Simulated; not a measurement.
# The crystal structure of Ti₃Al₅

Ti₃Al₅, orthorhombic, space group Pmmm (No. 47), with a = 3.902 Å, b = 4.020 Å and c = 8.074 Å. Cell and atoms were relaxed with r²SCAN.

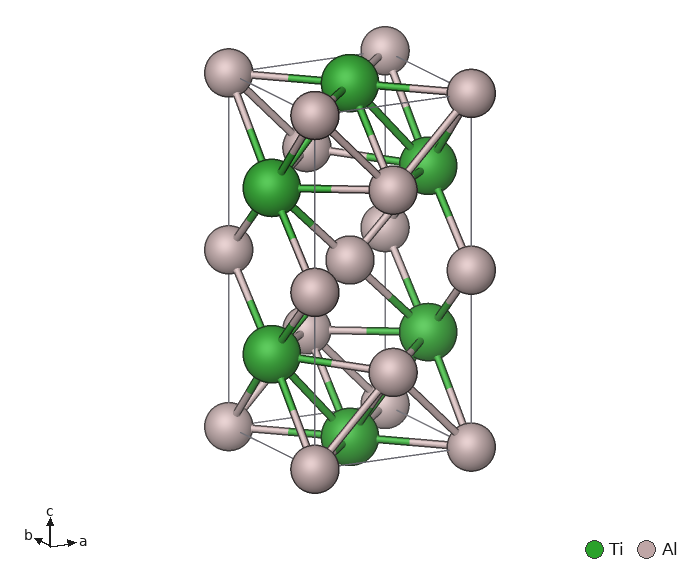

Thin lines mark the conventional cell.

Of the 3 Ti atoms in the cell, 2 have ten Al and two Ti neighbours, 2.72–2.94 Å away, at the corners of a distorted cuboctahedron. The other 1 has four Ti neighbours, 2.90 Å away, in a flat square. Of the 5 Al atoms in the cell, 1 has eight Ti and four Al neighbours, eight at 2.76–2.80 Å and four at 2.94 Å, at the corners of a distorted cuboctahedron. 2 have four Ti neighbours, 2.72–2.76 Å away, in a flat square. The other 2 have six Ti neighbours, 2.81 Å away.

With 1 formula unit in a cell of 126.7 Å³ the density is 3.65 g/cm³. The run says nothing on whether this crystal structure is the stable one.

Measured cost: 41 s on 4 threads of Arm Neoverse V2, shared host (cell relaxation, r2SCAN, Ti3Al5, 8 atoms, k-mesh 10×10×5, cutoff 500 eV).
